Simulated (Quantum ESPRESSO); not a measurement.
# Li₂S: infrared lines

Li₂S in the cubic space group Fm3̄m; a = 5.567 Å. Zone-centre modes computed with LDA in Quantum ESPRESSO (a plane-wave cutoff of 1007 eV and 8 × 8 × 8 k-points), at the computed lattice constants. Each line is drawn with a width of 10 cm⁻¹, chosen for the plot; the lines are those of transverse modes, and the longitudinal ones of polar modes lie higher.

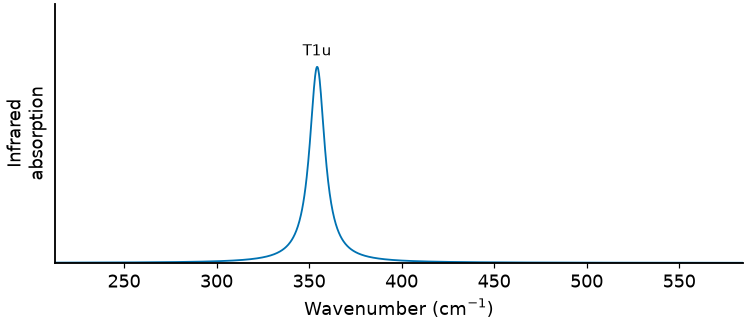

Of the 9 modes at the zone centre three are acoustic. The other 6 lie at two frequencies. Only the T1u mode at 354.4 cm⁻¹ shows in the infrared spectrum.

```
frequency (cm⁻¹)  modes  symmetry  infrared (strongest = 100)
           354.4      3       T1u                         100
           399.8      3       T2g                           0
```

Measured cost of this study's runs, whether or not they are used above (LDA, Li2S, 3 atoms, k-mesh 8×8×8, cutoff 74 Ry), on shared hosts:

| program | run | hardware | wall time |
| --- | --- | --- | --- |
| Quantum ESPRESSO's pw.x | SCF | 4 MPI ranks of AMD EPYC 9R45 (Zen 5) | 3.2 s |
| Quantum ESPRESSO's ph.x | phonons by linear response | 4 MPI ranks of AMD EPYC 9R45 (Zen 5) | 48 s |
| Quantum ESPRESSO's dynmat.x | zone-centre modes, IR and Raman | 1 thread of AMD EPYC 9R45 (Zen 5) | 0.62 s |

Each time is that of one step. Some steps read the files of earlier runs, which need not all be listed here.

[This study's Quantum ESPRESSO runs used version 7.5.]
